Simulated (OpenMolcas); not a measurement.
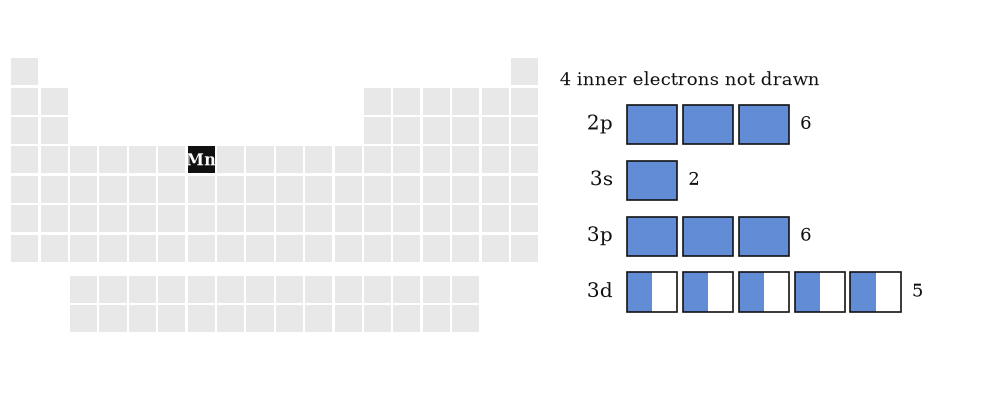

Left, the place of manganese in the periodic table; right, the outer shells of the leading configuration of the lowest level: a box for each of the 2l + 1 orbitals, shaded by the share of the shell that is filled, with the electron count at the right.

# Mn²⁺: multiconfigurational calculation (part 1 of 2)

System: Mn²⁺, among 6 point charges of −2 e at 1.78 Å, tetragonal octahedron (D4h), axial distortion 0.9, whose field is part of the energies.
Method: state-averaged CASSCF, active space 5 electrons in the shell 3d, basis ANO-RCC-VDZP, DKH2 scalar Hamiltonian, spin-orbit coupling by RASSI with atomic mean-field integrals (OpenMolcas).

Key numbers:

| quantity | value |
| --- | --- |
| outcome | converged |
| energy of the lowest spin-free term | −1164.03942 hartree |
| energy of the lowest spin-orbit level | −1164.03950 hartree |
| largest spread among components of a term | 0.0 cm⁻¹ |
| hardware | 1 thread of Arm Neoverse V1, 24 GiB of memory available, shared host |
| wall time | 25 s |

Notes:

Without dynamic correlation the splittings between terms come out too large, often by 20 to 50 %. Limits: point charges lack covalency, field too small at true ligand charges; small active space favours high spin, ground spin may be wrong.

Input:
```
&GATEWAY
Coord
1

Mn 0.0 0.0 0.0
Basis=ANO-RCC-VDZP
Group=XYZ
NoMove
AngMom=0.0 0.0 0.0
AMFI
XField
3 Angstrom 0
1.780000 0.000000 0.000000 -2.000000
0.000000 1.780000 0.000000 -2.000000
0.000000 0.000000 1.602000 -2.000000
&SEWARD
&RASSCF
FileOrb=start.orb
Symmetry=1
Spin=6
nActEl=5 0 0
Inactive=3 6
Ras2=5 0
CIRoot=1 1 1
SDav=1
CIMx=300
Iter=120 100
PrWF=0.3
OrbListing=Nothing
MaxOrb=0
SupSym
1
10 4 5 6 7 8 11 12 13 14 15
0
>>> COPY $Project.JobIph JOB001
&RASSCF
FileOrb=start.orb
Symmetry=1
Spin=4
nActEl=5 0 0
Inactive=3 6
Ras2=5 0
CIRoot=24 24 1
SDav=24
CIMx=300
Iter=120 100
PrWF=0.3
OrbListing=Nothing
MaxOrb=0
SupSym
1
10 4 5 6 7 8 11 12 13 14 15
0
>>> COPY $Project.JobIph JOB002
&RASSCF
FileOrb=start.orb
Symmetry=1
Spin=2
nActEl=5 0 0
Inactive=3 6
Ras2=5 0
CIRoot=75 75 1
SDav=75
CIMx=300
Iter=120 100
PrWF=0.3
OrbListing=Nothing
MaxOrb=0
SupSym
1
10 4 5 6 7 8 11 12 13 14 15
0
>>> COPY $Project.JobIph JOB003
&RASSI
NrOfJobIphs=3 1 24 75
1
1 2 3 4 5 6 7 8 9 10 11 12 13 14 15 16 17 18 19 20 21 22 23 24
1 2 3 4 5 6 7 8 9 10 11 12 13 14 15 16 17 18 19 20 21 22 23 24 25 26 27
28 29 30 31 32 33 34 35 36 37 38 39 40 41 42 43 44 45 46 47 48 49 50 51
52 53 54 55 56 57 58 59 60 61 62 63 64 65 66 67 68 69 70 71 72 73 74 75
IphNames
JOB001
JOB002
JOB003
EJob
SpinOrbit
DIPRint=1.0
SOCoupling=1000.0
Subsets=2
Property=9
'ANGMOM' 1 'ANGMOM' 2 'ANGMOM' 3 'MLTPL  1' 1 'MLTPL  1' 2 'MLTPL  1' 3
'AMFI' 1 'AMFI' 2 'AMFI' 3
SOProperty=3
'ANGMOM' 1 'ANGMOM' 2 'ANGMOM' 3
```

The file start.orb holds starting orbitals from an earlier step. A driver script formed the levels outside the program, from RASSI's spin-orbit matrix and the active-space energies, averaged over the components of each term or state.

Command:
```bash
OMP_NUM_THREADS=1 MOLCAS_MEM=1689 MOLCAS_PROJECT=a pymolcas a.inp > a.log  # once for each step of the input, in one work folder
```

Log (extracts):
```
--- SEWARD ---
Basis set label: MN.ANO-RCC...5S4P2D1F.

      Electronic valence basis set:
      ------------------
      Associated Effective Charge  25.000000 au
      Associated Actual Charge     25.000000 au
      Nuclear Model: Point charge

      Shell  nPrim  nBasis  Cartesian Spherical Contaminant
         s      21       5        X
         p      15       4        X
         d      10       2                 X
         f       6       1                 X
                  Relativistic Douglas-Kroll-Hess integrals:
                    - DKH order of Hamiltonian: 2
                    - DKH order of Properties : 0
                  Atomic mean-field integrals
--- RASSCF ---
Wave function specifications:
      -----------------------------

      Number of closed shell electrons          18
      Number of electrons in active shells       5
      Max number of holes in RAS1 space          0
      Max nr of electrons in RAS3 space          0
      Number of inactive orbitals                9
      Number of active orbitals                  5
      Number of secondary orbitals              20
      Spin quantum number                      2.5
      State symmetry                             1
Orbital specifications:
      -----------------------

      Symmetry species                           1   2
                                                ag  au
      Frozen orbitals                            0   0
      Inactive orbitals                          3   6
      Active orbitals                            5   0
      RAS1 orbitals                              0   0
      RAS2 orbitals                              5   0
      RAS3 orbitals                              0   0
      Secondary orbitals                         7  13
      Deleted orbitals                           0   0
      Number of basis functions                 15  19
      Number of CSFs                             1
      Number of root(s) required                 1
      Iter CI   SX   CI       RASSCF       Energy    max ROT     max BLB   max BLB  Level Ln srch  Step   QN
          iter iter root      energy       change     param      element    value   shift minimum  type update
 Nr of preliminary CI iterations:   1
      Total energies have been shifted. Add                -1000.00 au
        1   1    6    1  -164.01160481    0.00E+00  -1.17E-01*   6  13 1  1.46E-01*  0.00   0.00    SX    NO
        2   1    7    1  -164.03083109   -1.92E-02*  6.21E-02    4  10 2  9.59E-02*  0.00   0.00    SX    NO
        3   1    6    1  -164.03220510   -1.37E-03* -4.55E-02    6  12 2 -8.88E-02*  0.00   0.00    SX    NO
        4   1    7    1  -164.03366251   -1.46E-03*  4.42E-02    4  10 2  8.08E-02*  0.00   0.00    SX    NO
        5   1    6    1  -164.03403045   -3.68E-04* -1.98E-02    6  12 2 -7.58E-02*  0.00   0.51    LS   YES
        6   1    5    1  -164.03938441   -5.35E-03* -2.13E-03    6  12 2 -5.26E-03*  0.00   1.09    QN   YES
        7   1    4    1  -164.03942380   -3.94E-05*  1.27E-04    5  11 2  3.46E-04*  0.00   0.96    QN   YES
        8   1    4    1  -164.03942389   -8.55E-08* -1.72E-05    4  10 2  1.88E-05   0.00   1.06    QN   YES
        9   1    3    1  -164.03942389   -9.52E-10   3.05E-06    8  15 1  2.91E-06   0.00   1.12    QN   YES
      Convergence after  9 iterations
       10   1    3    1  -164.03942389   -2.05E-11   3.05E-06    4  10 2 -4.69E-07   0.00   1.12    QN   YES
      Natural orbitals and occupation numbers for root  1
      sym 1:   1.000000   1.000000   1.000000   1.000000   1.000000
::    RASSCF root number  1 Total energy:  -1164.03942389
--- RASSCF ---
Wave function specifications:
      -----------------------------

      Number of closed shell electrons          18
      Number of electrons in active shells       5
      Max number of holes in RAS1 space          0
      Max nr of electrons in RAS3 space          0
      Number of inactive orbitals                9
      Number of active orbitals                  5
      Number of secondary orbitals              20
      Spin quantum number                      1.5
      State symmetry                             1
Orbital specifications:
      -----------------------

      Symmetry species                           1   2
                                                ag  au
      Frozen orbitals                            0   0
      Inactive orbitals                          3   6
      Active orbitals                            5   0
      RAS1 orbitals                              0   0
      RAS2 orbitals                              5   0
      RAS3 orbitals                              0   0
      Secondary orbitals                         7  13
      Deleted orbitals                           0   0
      Number of basis functions                 15  19
      Number of CSFs                            24
      Number of root(s) required                24
      Iter CI   SX   CI       RASSCF       Energy    max ROT     max BLB   max BLB  Level Ln srch  Step   QN
          iter iter root      energy       change     param      element    value   shift minimum  type update
 Nr of preliminary CI iterations:   1
      Total energies have been shifted. Add                -1000.00 au
        1   1    3    0  -163.85803067    0.00E+00   2.20E-02    6  13 1 -2.57E-02*  0.00   0.00    SX    NO
        2   1    6    0  -163.85876175   -7.31E-04* -1.67E-02    4  11 2 -3.51E-02*  0.00   0.00    SX    NO
        3   1    6    0  -163.85886610   -1.04E-04*  1.67E-02    6  12 2  2.84E-02*  0.00   0.00    SX    NO
        4   1    6    0  -163.85891053   -4.44E-05* -1.59E-02    6  12 2 -2.81E-02*  0.00   0.00    SX    NO
        5   1    6    0  -163.85898361   -7.31E-05*  7.51E-03    6  12 2  2.68E-02*  0.00   0.51    LS   YES
        6   1    5    0  -163.85964547   -6.62E-04*  2.25E-04    6  12 2  9.16E-04*  0.00   1.03    QN   YES
        7   1    4    0  -163.85964612   -6.52E-07*  2.66E-06    6  12 2  1.66E-05   0.00   1.01    QN   YES
        8   1    2    0  -163.85964612   -1.07E-10  -3.59E-07    6  12 2  9.38E-07   0.00   1.03    QN   YES
      Convergence after  8 iterations
        9   1    2    0  -163.85964612    0.00E+00  -3.59E-07    4  11 1  9.47E-08   0.00   1.03    QN   YES
      Natural orbitals and occupation numbers for root  1
      sym 1:   1.008993   1.927256   0.068325   0.967646   1.027781
      Natural orbitals and occupation numbers for root  2
      sym 1:   1.927256   1.027781   0.068325   0.967646   1.008993
      Natural orbitals and occupation numbers for root  3
      sym 1:   1.833518   1.000000   0.166482   1.000000   1.000000
::    RASSCF root number  1 Total energy:  -1163.94456291
::    RASSCF root number  2 Total energy:  -1163.94456291
::    RASSCF root number  3 Total energy:  -1163.93550573
::    RASSCF root number  4 Total energy:  -1163.93480045
::    RASSCF root number  5 Total energy:  -1163.90810672
::    RASSCF root number  6 Total energy:  -1163.90810672
::    RASSCF root number  7 Total energy:  -1163.90322805
::    RASSCF root number  8 Total energy:  -1163.89970692
::    RASSCF root number  9 Total energy:  -1163.89737136
::    RASSCF root number 10 Total energy:  -1163.88508931
::    RASSCF root number 11 Total energy:  -1163.87871719
::    RASSCF root number 12 Total energy:  -1163.87871719
::    RASSCF root number 13 Total energy:  -1163.87104483
::    RASSCF root number 14 Total energy:  -1163.86101240
::    RASSCF root number 15 Total energy:  -1163.84647722
::    RASSCF root number 16 Total energy:  -1163.83962620
::    RASSCF root number 17 Total energy:  -1163.83962620
::    RASSCF root number 18 Total energy:  -1163.80041625
::    RASSCF root number 19 Total energy:  -1163.79835298
::    RASSCF root number 20 Total energy:  -1163.79835298
::    RASSCF root number 21 Total energy:  -1163.77417973
::    RASSCF root number 22 Total energy:  -1163.77294542
::    RASSCF root number 23 Total energy:  -1163.77294542
::    RASSCF root number 24 Total energy:  -1163.73805177
--- RASSCF ---
Wave function specifications:
      -----------------------------

      Number of closed shell electrons          18
      Number of electrons in active shells       5
      Max number of holes in RAS1 space          0
      Max nr of electrons in RAS3 space          0
      Number of inactive orbitals                9
      Number of active orbitals                  5
      Number of secondary orbitals              20
      Spin quantum number                      0.5
      State symmetry                             1
Orbital specifications:
      -----------------------

      Symmetry species                           1   2
                                                ag  au
      Frozen orbitals                            0   0
      Inactive orbitals                          3   6
      Active orbitals                            5   0
      RAS1 orbitals                              0   0
      RAS2 orbitals                              5   0
      RAS3 orbitals                              0   0
      Secondary orbitals                         7  13
      Deleted orbitals                           0   0
      Number of basis functions                 15  19
      Number of CSFs                            75
      Number of root(s) required                75
      Iter CI   SX   CI       RASSCF       Energy    max ROT     max BLB   max BLB  Level Ln srch  Step   QN
          iter iter root      energy       change     param      element    value   shift minimum  type update
 Nr of preliminary CI iterations:   1
      Total energies have been shifted. Add                -1000.00 au
        1   1    4    0  -163.75274004    0.00E+00   1.25E-02    6  13 1 -1.52E-02*  0.00   0.00    SX    NO
        2   1    6    0  -163.75299421   -2.54E-04*  7.26E-03    4  11 2 -2.08E-02*  0.00   0.00    SX    NO
        3   1    6    0  -163.75302108   -2.69E-05*  7.30E-03    6  12 2  1.71E-02*  0.00   0.00    SX    NO
        4   1    6    0  -163.75303323   -1.22E-05* -7.05E-03    6  12 2 -1.71E-02*  0.00   0.00    SX    NO
        5   1    6    0  -163.75305158   -1.83E-05*  3.40E-03    6  12 2  1.66E-02*  0.00   0.51    LS   YES
        6   1    4    0  -163.75330761   -2.56E-04* -7.42E-05    6  12 2  3.34E-04*  0.00   1.02    QN   YES
        7   1    3    0  -163.75330771   -9.92E-08*  1.56E-06    6  13 1 -2.43E-06   0.00   1.01    QN   YES
        8   1    2    0  -163.75330771   -1.48E-11  -1.62E-07    3   9 1  4.29E-07   0.00   1.06    QN   YES
      Convergence after  8 iterations
        9   1    2    0  -163.75330771   -9.09E-13  -1.62E-07    4   8 2  2.63E-08   0.00   1.06    QN   YES
      Natural orbitals and occupation numbers for root  1
      sym 1:   0.043484   1.913380   1.041021   0.092575   1.909540
      Natural orbitals and occupation numbers for root  2
      sym 1:   1.913380   1.041021   0.043484   0.092575   1.909540
      Natural orbitals and occupation numbers for root  3
      sym 1:   0.230818   1.794242   0.035214   1.794242   1.145484
::    RASSCF root number  1 Total energy:  -1163.91028177
::    RASSCF root number  2 Total energy:  -1163.91028177
::    RASSCF root number  3 Total energy:  -1163.89929030
::    RASSCF root number  4 Total energy:  -1163.87893001
::    RASSCF root number  5 Total energy:  -1163.87768979
::    RASSCF root number  6 Total energy:  -1163.87768979
::    RASSCF root number  7 Total energy:  -1163.87154889
::    RASSCF root number  8 Total energy:  -1163.87082932
::    RASSCF root number  9 Total energy:  -1163.87082932
::    RASSCF root number 10 Total energy:  -1163.86955924
::    RASSCF root number 11 Total energy:  -1163.86466681
::    RASSCF root number 12 Total energy:  -1163.85701475
::    RASSCF root number 13 Total energy:  -1163.84998551
::    RASSCF root number 14 Total energy:  -1163.84030704
::    RASSCF root number 15 Total energy:  -1163.83708380
::    RASSCF root number 16 Total energy:  -1163.83574732
::    RASSCF root number 17 Total energy:  -1163.83574732
::    RASSCF root number 18 Total energy:  -1163.83230865
::    RASSCF root number 19 Total energy:  -1163.83169513
::    RASSCF root number 20 Total energy:  -1163.82567490
::    RASSCF root number 21 Total energy:  -1163.82209912
::    RASSCF root number 22 Total energy:  -1163.82209912
::    RASSCF root number 23 Total energy:  -1163.81272448
::    RASSCF root number 24 Total energy:  -1163.81244531
::    RASSCF root number 25 Total energy:  -1163.81244531
::    RASSCF root number 26 Total energy:  -1163.80583079
::    RASSCF root number 27 Total energy:  -1163.80187286
::    RASSCF root number 28 Total energy:  -1163.79523624
::    RASSCF root number 29 Total energy:  -1163.79209409
::    RASSCF root number 30 Total energy:  -1163.79209409
```

(Continued in part 2.)
